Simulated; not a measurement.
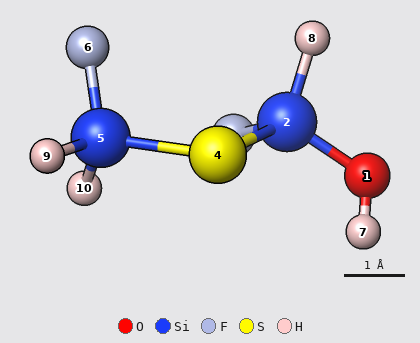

Fig. 1: The starting structure (ball-and-stick view, seen at a tilt; atoms are numbered from 1 in the order of the input). Bond lengths as drawn: F–Si 1.59 to 1.60 Å, H–O 0.96 Å, H–Si 1.47 to 1.48 Å, O–Si 1.62 Å and S–Si 2.13 Å.

**Si2H4SOF2: molecular dynamics (part 1 of 3)**

- system: Si2H4SOF2
- method: RKS BLYP-d4/6-31G*

The geometry comes from this level: PBE0-D4/def2-TZVP. Figures and captions count atoms from 1; the log counts them from 0 in places.

Input:
```yaml
crystal:
  periodic: [false, false, false]
  atoms:
    - {symbol: O, position_ang: [-0.179075, 0.880697, 2.590366]}
    - {symbol: Si, position_ang: [0.400236, 0.749303, 1.080913]}
    - {symbol: F, position_ang: [1.364435, -0.511475, 0.930997]}
    - {symbol: S, position_ang: [-1.220288, 0.489815, -0.277027]}
    - {symbol: Si, position_ang: [-0.325566, -0.783322, -1.726006]}
    - {symbol: F, position_ang: [0.935705, -0.071081, -2.395776]}
    - {symbol: H, position_ang: [-0.862159, 0.273319, 2.880531]}
    - {symbol: H, position_ang: [1.193011, 1.957415, 0.820471]}
    - {symbol: H, position_ang: [-1.363809, -0.980656, -2.759944]}
    - {symbol: H, position_ang: [0.140507, -2.055216, -1.141625]}
basis:
  gaussian: {orbitals: "6-31G*"}
hamiltonian: {xc: {name: BLYP}, dispersion: d4}
md: {timestep: 1 fs, n_steps: 50, ensemble: nvt_nose_hoover, temperature: 700, initial_velocities: maxwell_boltzmann, seed: 607}
```

Run on 4 threads of Intel Xeon @ 2.60GHz, 23 GiB of memory available, shared host.

Launch command:
```bash
dft run in.yaml --threads 4 --pin off --events-out ev --progress --plain --max-ram 10444MiB
```

Log:
```
Functional definition: BLYP
  name "BLYP"
  cite "Becke, Phys. Rev. A 38, 3098 (1988) doi:10.1103/PhysRevA.38.3098"
  cite "Lee, Yang & Parr, Phys. Rev. B 37, 785 (1988) doi:10.1103/PhysRevB.37.785"
  parameter beta = 0.0042
  parameter a = 0.04918
  parameter b = 0.132
  parameter c = 0.2533
  parameter d = 0.349
  exchange = b88_x(beta = beta)
  correlation = lyp_c(a = a, b = b, c = c, d = d)
1189 factors; their error is unknown
mean field evaluation 1: about -34131.2119 eV, gradient 7.0e1 eV
mean field evaluation 2: about -34098.6883 eV, gradient 1.5e2 eV
mean field evaluation 4: about -34139.1926 eV, gradient 1.0e1 eV
mean field evaluation 8: about -34139.3852 eV, gradient 2.5e-1 eV
mean field evaluation 16: about -34139.2886 eV, gradient 3.8e-4 eV
mean field -34139.28855432 eV, -1254.5957139303 hartree, gradient 5.5e-5 eV, S^2 0.000000; 0 other end points of the search recorded, 0 dependent functions left out
the calculation of the forces begins
reference -34139.28892502 eV, -1254.5957275533 hartree; 37, 37 occupied and 73, 73 virtual orbitals, 1189 factors
md step     0: t =     0.00 fs  T =   700.0 K  F+E_penalty+E_count = -34139.91114643 eV  E_kin = 0.723856 eV  conserved = -34139.18729044 eV  (28 SCF iters)
these checks for a lower state are left out or cut short: starts, cluster_reference, orbital_swaps, neighbouring_geometries, increment
1189 factors; their error is unknown
mean field -34139.24146729 eV, -1254.5939835139 hartree, gradient 7.9e-6 eV, S^2 0.000000; 0 other end points of the search recorded, 0 dependent functions left out
the calculation of the forces begins
reference -34139.24183753 eV, -1254.5939971199 hartree; 37, 37 occupied and 73, 73 virtual orbitals, 1189 factors
md step     1: t =     1.00 fs  T =   655.3 K  F+E_penalty+E_count = -34139.86417986 eV  E_kin = 0.677602 eV  conserved = -34139.18657852 eV  (29 SCF iters, 5 dispersion substeps)
[... from here on the SCF iterations and repeated set-up lines of each step are left out, up to the last step ...]
md step     2: t =     2.00 fs  T =   573.9 K  F+E_penalty+E_count = -34139.77590328 eV  E_kin = 0.593413 eV  conserved = -34139.18250154 eV  (28 SCF iters, 5 dispersion substeps)
md step     3: t =     3.00 fs  T =   510.1 K  F+E_penalty+E_count = -34139.70691575 eV  E_kin = 0.527473 eV  conserved = -34139.17948194 eV  (28 SCF iters, 5 dispersion substeps)
md step     4: t =     4.00 fs  T =   503.2 K  F+E_penalty+E_count = -34139.70143953 eV  E_kin = 0.520368 eV  conserved = -34139.18116474 eV  (29 SCF iters, 5 dispersion substeps)
md step     5: t =     5.00 fs  T =   532.2 K  F+E_penalty+E_count = -34139.73543867 eV  E_kin = 0.550337 eV  conserved = -34139.18528007 eV  (29 SCF iters, 5 dispersion substeps)
md step     6: t =     6.00 fs  T =   542.2 K  F+E_penalty+E_count = -34139.74754039 eV  E_kin = 0.560690 eV  conserved = -34139.18714382 eV  (29 SCF iters, 5 dispersion substeps)
md step     7: t =     7.00 fs  T =   505.7 K  F+E_penalty+E_count = -34139.70766854 eV  E_kin = 0.522938 eV  conserved = -34139.18516077 eV  (29 SCF iters, 5 dispersion substeps)
md step     8: t =     8.00 fs  T =   444.7 K  F+E_penalty+E_count = -34139.64169809 eV  E_kin = 0.459887 eV  conserved = -34139.18239391 eV  (29 SCF iters, 5 dispersion substeps)
md step     9: t =     9.00 fs  T =   394.1 K  F+E_penalty+E_count = -34139.58860568 eV  E_kin = 0.407568 eV  conserved = -34139.18178657 eV  (29 SCF iters, 5 dispersion substeps)
md step    10: t =    10.00 fs  T =   365.8 K  F+E_penalty+E_count = -34139.55909648 eV  E_kin = 0.378217 eV  conserved = -34139.18181207 eV  (29 SCF iters, 5 dispersion substeps)
md step    11: t =    11.00 fs  T =   360.8 K  F+E_penalty+E_count = -34139.55324356 eV  E_kin = 0.373125 eV  conserved = -34139.18126421 eV  (30 SCF iters, 5 dispersion substeps)
md step    12: t =    12.00 fs  T =   385.1 K  F+E_penalty+E_count = -34139.57815750 eV  E_kin = 0.398229 eV  conserved = -34139.18132974 eV  (30 SCF iters, 5 dispersion substeps)
md step    13: t =    13.00 fs  T =   436.3 K  F+E_penalty+E_count = -34139.63242749 eV  E_kin = 0.451157 eV  conserved = -34139.18299145 eV  (30 SCF iters, 5 dispersion substeps)
md step    14: t =    14.00 fs  T =   490.8 K  F+E_penalty+E_count = -34139.69104467 eV  E_kin = 0.507484 eV  conserved = -34139.18567883 eV  (29 SCF iters, 5 dispersion substeps)
md step    15: t =    15.00 fs  T =   512.4 K  F+E_penalty+E_count = -34139.71445647 eV  E_kin = 0.529824 eV  conserved = -34139.18721244 eV  (29 SCF iters, 5 dispersion substeps)
md step    16: t =    16.00 fs  T =   483.3 K  F+E_penalty+E_count = -34139.68225104 eV  E_kin = 0.499804 eV  conserved = -34139.18551464 eV  (29 SCF iters, 5 dispersion substeps)
md step    17: t =    17.00 fs  T =   428.5 K  F+E_penalty+E_count = -34139.62162069 eV  E_kin = 0.443057 eV  conserved = -34139.18210731 eV  (29 SCF iters, 5 dispersion substeps)
md step    18: t =    18.00 fs  T =   393.0 K  F+E_penalty+E_count = -34139.58319356 eV  E_kin = 0.406371 eV  conserved = -34139.18082961 eV  (30 SCF iters, 5 dispersion substeps)
md step    19: t =    19.00 fs  T =   395.2 K  F+E_penalty+E_count = -34139.58659193 eV  E_kin = 0.408662 eV  conserved = -34139.18241654 eV  (29 SCF iters, 5 dispersion substeps)
md step    20: t =    20.00 fs  T =   415.0 K  F+E_penalty+E_count = -34139.60879836 eV  E_kin = 0.429143 eV  conserved = -34139.18467310 eV  (30 SCF iters, 5 dispersion substeps)
md step    21: t =    21.00 fs  T =   421.5 K  F+E_penalty+E_count = -34139.61576577 eV  E_kin = 0.435835 eV  conserved = -34139.18553358 eV  (30 SCF iters, 5 dispersion substeps)
md step    22: t =    22.00 fs  T =   400.1 K  F+E_penalty+E_count = -34139.59245460 eV  E_kin = 0.413721 eV  conserved = -34139.18494617 eV  (29 SCF iters, 5 dispersion substeps)
md step    23: t =    23.00 fs  T =   355.6 K  F+E_penalty+E_count = -34139.54490648 eV  E_kin = 0.367755 eV  conserved = -34139.18395887 eV  (30 SCF iters, 5 dispersion substeps)
md step    24: t =    24.00 fs  T =   301.3 K  F+E_penalty+E_count = -34139.48688539 eV  E_kin = 0.311519 eV  conserved = -34139.18272610 eV  (30 SCF iters, 5 dispersion substeps)
md step    25: t =    25.00 fs  T =   256.0 K  F+E_penalty+E_count = -34139.43769004 eV  E_kin = 0.264711 eV  conserved = -34139.18084047 eV  (30 SCF iters, 5 dispersion substeps)
md step    26: t =    26.00 fs  T =   245.4 K  F+E_penalty+E_count = -34139.42525859 eV  E_kin = 0.253791 eV  conserved = -34139.17981449 eV  (30 SCF iters, 5 dispersion substeps)
md step    27: t =    27.00 fs  T =   281.5 K  F+E_penalty+E_count = -34139.46356799 eV  E_kin = 0.291071 eV  conserved = -34139.18139161 eV  (30 SCF iters, 5 dispersion substeps)
md step    28: t =    28.00 fs  T =   344.3 K  F+E_penalty+E_count = -34139.53018372 eV  E_kin = 0.356083 eV  conserved = -34139.18368615 eV  (29 SCF iters, 5 dispersion substeps)
md step    29: t =    29.00 fs  T =   403.3 K  F+E_penalty+E_count = -34139.59137501 eV  E_kin = 0.417066 eV  conserved = -34139.18476114 eV  (30 SCF iters, 5 dispersion substeps)
md step    30: t =    30.00 fs  T =   441.9 K  F+E_penalty+E_count = -34139.63047955 eV  E_kin = 0.456987 eV  conserved = -34139.18496385 eV  (30 SCF iters, 5 dispersion substeps)
md step    31: t =    31.00 fs  T =   457.7 K  F+E_penalty+E_count = -34139.64539127 eV  E_kin = 0.473278 eV  conserved = -34139.18470675 eV  (30 SCF iters, 5 dispersion substeps)
md step    32: t =    32.00 fs  T =   456.7 K  F+E_penalty+E_count = -34139.64222493 eV  E_kin = 0.472279 eV  conserved = -34139.18371587 eV  (29 SCF iters, 5 dispersion substeps)
md step    33: t =    33.00 fs  T =   454.9 K  F+E_penalty+E_count = -34139.63755803 eV  E_kin = 0.470370 eV  conserved = -34139.18216817 eV  (30 SCF iters, 3 dispersion substeps)
md step    34: t =    34.00 fs  T =   473.4 K  F+E_penalty+E_count = -34139.65473203 eV  E_kin = 0.489543 eV  conserved = -34139.18143843 eV  (29 SCF iters, 3 dispersion substeps)
md step    35: t =    35.00 fs  T =   520.4 K  F+E_penalty+E_count = -34139.70361247 eV  E_kin = 0.538124 eV  conserved = -34139.18313311 eV  (30 SCF iters, 3 dispersion substeps)
md step    36: t =    36.00 fs  T =   571.3 K  F+E_penalty+E_count = -34139.75792514 eV  E_kin = 0.590764 eV  conserved = -34139.18637316 eV  (29 SCF iters, 3 dispersion substeps)
md step    37: t =    37.00 fs  T =   583.1 K  F+E_penalty+E_count = -34139.76946154 eV  E_kin = 0.602991 eV  conserved = -34139.18736687 eV  (28 SCF iters, 3 dispersion substeps)
md step    38: t =    38.00 fs  T =   540.3 K  F+E_penalty+E_count = -34139.72126016 eV  E_kin = 0.558748 eV  conserved = -34139.18507467 eV  (29 SCF iters, 3 dispersion substeps)
md step    39: t =    39.00 fs  T =   470.7 K  F+E_penalty+E_count = -34139.64480288 eV  E_kin = 0.486762 eV  conserved = -34139.18213064 eV  (29 SCF iters, 3 dispersion substeps)
md step    40: t =    40.00 fs  T =   414.1 K  F+E_penalty+E_count = -34139.58351974 eV  E_kin = 0.428167 eV  conserved = -34139.18081436 eV  (29 SCF iters, 3 dispersion substeps)
md step    41: t =    41.00 fs  T =   389.4 K  F+E_penalty+E_count = -34139.55729965 eV  E_kin = 0.402647 eV  conserved = -34139.18139761 eV  (30 SCF iters, 3 dispersion substeps)
md step    42: t =    42.00 fs  T =   390.1 K  F+E_penalty+E_count = -34139.55779671 eV  E_kin = 0.403393 eV  conserved = -34139.18243425 eV  (30 SCF iters, 3 dispersion substeps)
md step    43: t =    43.00 fs  T =   403.6 K  F+E_penalty+E_count = -34139.57043609 eV  E_kin = 0.417343 eV  conserved = -34139.18247279 eV  (29 SCF iters, 3 dispersion substeps)
md step    44: t =    44.00 fs  T =   427.1 K  F+E_penalty+E_count = -34139.59375202 eV  E_kin = 0.441707 eV  conserved = -34139.18287966 eV  (29 SCF iters, 3 dispersion substeps)
md step    45: t =    45.00 fs  T =   452.3 K  F+E_penalty+E_count = -34139.62027731 eV  E_kin = 0.467665 eV  conserved = -34139.18502774 eV  (28 SCF iters, 3 dispersion substeps)
md step    46: t =    46.00 fs  T =   453.2 K  F+E_penalty+E_count = -34139.62055878 eV  E_kin = 0.468598 eV  conserved = -34139.18604286 eV  (29 SCF iters, 3 dispersion substeps)
md step    47: t =    47.00 fs  T =   419.5 K  F+E_penalty+E_count = -34139.58207593 eV  E_kin = 0.433831 eV  conserved = -34139.18397173 eV  (29 SCF iters, 3 dispersion substeps)
md step    48: t =    48.00 fs  T =   380.9 K  F+E_penalty+E_count = -34139.53731835 eV  E_kin = 0.393881 eV  conserved = -34139.18071175 eV  (29 SCF iters, 3 dispersion substeps)
md step    49: t =    49.00 fs  T =   381.3 K  F+E_penalty+E_count = -34139.53529702 eV  E_kin = 0.394267 eV  conserved = -34139.17981893 eV  (29 SCF iters, 3 dispersion substeps)
these checks for a lower state are left out or cut short: starts, cluster_reference, orbital_swaps, neighbouring_geometries, increment
1189 factors; their error is unknown
mean field -34138.98501871 eV, -1254.5845592025 hartree, gradient 2.0e-5 eV, S^2 0.000000; 0 other end points of the search recorded, 0 dependent functions left out
the calculation of the forces begins
reference -34138.98539429 eV, -1254.5845730049 hartree; 37, 37 occupied and 73, 73 virtual orbitals, 1189 factors
1189 factors; their error is unknown
mean field evaluation 416: about -34139.0772 eV, gradient 1.1e0 eV
mean field -34138.98501871 eV, -1254.5845592025 hartree, gradient 1.9e-5 eV, S^2 0.000000; 1 other end points of the search recorded, 0 dependent functions left out
the calculation of the forces begins
reference -34138.98539429 eV, -1254.5845730049 hartree; 37, 37 occupied and 73, 73 virtual orbitals, 1189 factors
md step    50: t =    50.00 fs  T =   431.2 K  F+E_penalty+E_count = -34139.58827338 eV  E_kin = 0.445901 eV  conserved = -34139.18282103 eV  (29 SCF iters, 3 dispersion substeps)
```

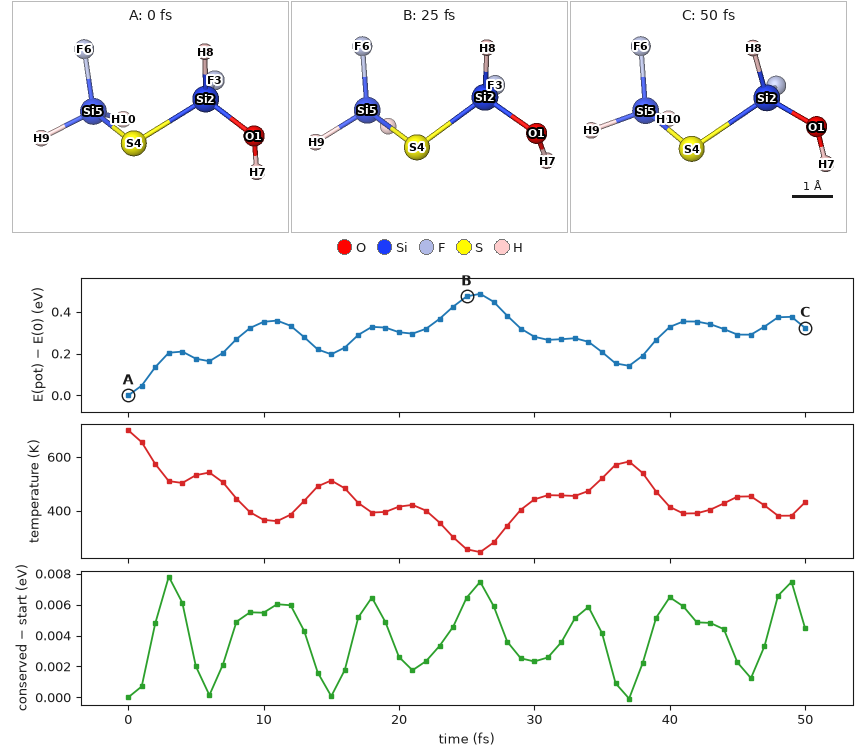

Fig. 2: Frames of the molecular dynamics (ball-and-stick, seen at a tilt) above the curves, on which the letters mark them. The trajectory kept here has 51 frames over 50 fs. The temperature starts at 700 K, ranges from 245 to 700 K and averages 425 K over the second half. The potential energy ends 0.323 eV above its first value. The conserved quantity stays within 0.0079 eV. After an unweighted best fit of the last frame on the first, the root-mean-square displacement is 0.26 Å.

```
Total energy: -34139.58864897 eV, -1254.6067422052 hartree
Atom 0 at    -0.034725     1.179164     2.676155 Å, force    -0.531237    -0.290297     0.290390 eV/Å
Atom 1 at     0.440741     0.752593     1.158822 Å, force    -1.584798     0.448713    -1.435355 eV/Å
Atom 2 at     1.253193    -0.595903     1.056322 Å, force     1.065404    -1.420776     0.274175 eV/Å
Atom 3 at    -1.282030     0.279078    -0.278989 Å, force    -0.059116     1.198282     1.522732 eV/Å
Atom 4 at    -0.362828    -0.702673    -1.879804 Å, force     0.670571     1.018382    -0.942472 eV/Å
Atom 5 at     1.017342    -0.038627    -2.447092 Å, force     0.009483     0.284917     0.217267 eV/Å
Atom 6 at    -0.726172     0.628034     3.127010 Å, force     0.435237     0.303501    -0.329204 eV/Å
Atom 7 at     1.255073     1.815063     0.569445 Å, force     0.143779     0.426265     0.168136 eV/Å
Atom 8 at    -1.302061    -0.654352    -3.004788 Å, force    -0.516802    -0.087063    -0.217787 eV/Å
Atom 9 at     0.020953    -1.987666    -1.471940 Å, force     0.367479    -1.881923     0.452119 eV/Å
Dipole moment:    -0.158287    -0.108736     0.409795 e Å
```

Trajectory as extended XYZ (Å, eV, eV/Å), 51 frames, from step=0 to step=50:
```
10
Properties=species:S:1:pos:R:3:forces:R:3 step=0 time_fs=0.0 energy=-34139.91115 temperature=700.0
O    -0.1791    0.8807    2.5904    0.2372   0.7499   0.8070
Si    0.4002    0.7493    1.0809    0.0284   0.6702  -0.4346
F     1.3644   -0.5115    0.9310    0.7442  -0.9661  -0.1769
S    -1.2203    0.4898   -0.2770   -0.6824   0.2264  -0.0061
Si   -0.3256   -0.7833   -1.7260   -0.5000  -0.5695   0.0407
F     0.9357   -0.0711   -2.3958    0.9213   0.5188  -0.4438
H    -0.8622    0.2733    2.8805   -0.6480  -0.5752   0.2468
H     1.1930    1.9574    0.8205    0.0982   0.2393  -0.0159
H    -1.3638   -0.9807   -2.7599   -0.2157  -0.0554  -0.1251
H     0.1405   -2.0552   -1.1416    0.0167  -0.2385   0.1079
10
Properties=species:S:1:pos:R:3:forces:R:3 step=1 time_fs=1.0 energy=-34139.86418 temperature=655.3
O    -0.1773    0.8856    2.5881   -0.2944   0.3384   1.1781
Si    0.4000    0.7508    1.0817   -0.2103   0.4116  -0.5114
F     1.3564   -0.5111    0.9336    0.8615  -1.1186  -0.1721
S    -1.2189    0.4898   -0.2684   -0.7091   0.0547  -0.2073
Si   -0.3247   -0.7900   -1.7334   -0.5686   0.5017  -0.0829
F     0.9378   -0.0692   -2.3979    0.8935   0.5044  -0.3982
H    -0.8522    0.2531    2.8935   -0.1037  -0.0881  -0.0089
H     1.1829    1.9339    0.7869    0.3045   0.5823  -0.0104
H    -1.3461   -0.9443   -2.7749   -0.4030  -0.1604  -0.2357
H     0.1465   -2.0203   -1.1705    0.2297  -1.0260   0.4488
10
Properties=species:S:1:pos:R:3:forces:R:3 step=2 time_fs=2.0 energy=-34139.77590 temperature=573.9
O    -0.1757    0.8906    2.5866   -0.7834  -0.0916   1.5341
Si    0.3996    0.7524    1.0823   -0.3716   0.2286  -0.5705
F     1.3489   -0.5114    0.9361    0.9578  -1.2411  -0.1628
S    -1.2178    0.4898   -0.2599   -0.7440  -0.1098  -0.4030
Si   -0.3240   -0.7965   -1.7408   -0.6643   1.4573  -0.2362
F     0.9403   -0.0672   -2.4001    0.8436   0.4743  -0.3419
H    -0.8433    0.2320    2.9063    0.4071   0.4159  -0.2769
H     1.1757    1.9159    0.7533    0.4492   0.8233   0.0030
H    -1.3322   -0.9096   -2.7920   -0.5183  -0.2464  -0.2817
H     0.1546   -1.9952   -1.1951    0.4239  -1.7105   0.7360
10
Properties=species:S:1:pos:R:3:forces:R:3 step=3 time_fs=3.0 energy=-34139.70692 temperature=510.1
O    -0.1745    0.8956    2.5860   -1.0232  -0.3371   1.7441
Si    0.3992    0.7541    1.0828   -0.4065   0.1922  -0.6270
F     1.3418   -0.5123    0.9385    1.0294  -1.3268  -0.1480
S    -1.2169    0.4898   -0.2515   -0.7853  -0.2636  -0.5906
Si   -0.3236   -0.8025   -1.7483   -0.7008   2.0261  -0.3181
F     0.9432   -0.0648   -2.4026    0.7731   0.4282  -0.2772
H    -0.8305    0.2149    2.9165    0.6759   0.7235  -0.4394
H     1.1727    1.9059    0.7197    0.4873   0.8945   0.0499
H    -1.3233   -0.8771   -2.8119   -0.5403  -0.3145  -0.2416
H     0.1669   -1.9865   -1.2127    0.4904  -2.0226   0.8480
10
Properties=species:S:1:pos:R:3:forces:R:3 step=4 time_fs=4.0 energy=-34139.70144 temperature=503.2
O    -0.1740    0.9004    2.5865   -0.9610  -0.3152   1.7491
Si    0.3986    0.7558    1.0830   -0.3041   0.3173  -0.6904
F     1.3353   -0.5138    0.9408    1.0740  -1.3712  -0.1279
S    -1.2162    0.4896   -0.2433   -0.8308  -0.4038  -0.7682
Si   -0.3234   -0.8078   -1.7558   -0.6050   2.0689  -0.2634
F     0.9465   -0.0623   -2.4052    0.6835   0.3664  -0.2063
H    -0.8112    0.2047    2.9225    0.6486   0.7442  -0.4444
H     1.1745    1.9043    0.6865    0.4092   0.7831   0.1455
H    -1.3196   -0.8477   -2.8341   -0.4744  -0.3692  -0.1200
H     0.1838   -1.9972   -1.2221    0.3599  -1.8205   0.7261
```

Run time: the run behind this (10 atoms in its input) took 56 s of wall time on 4 threads of Intel Xeon at 2.6 GHz. The machine was shared with other jobs. The program was a development build.
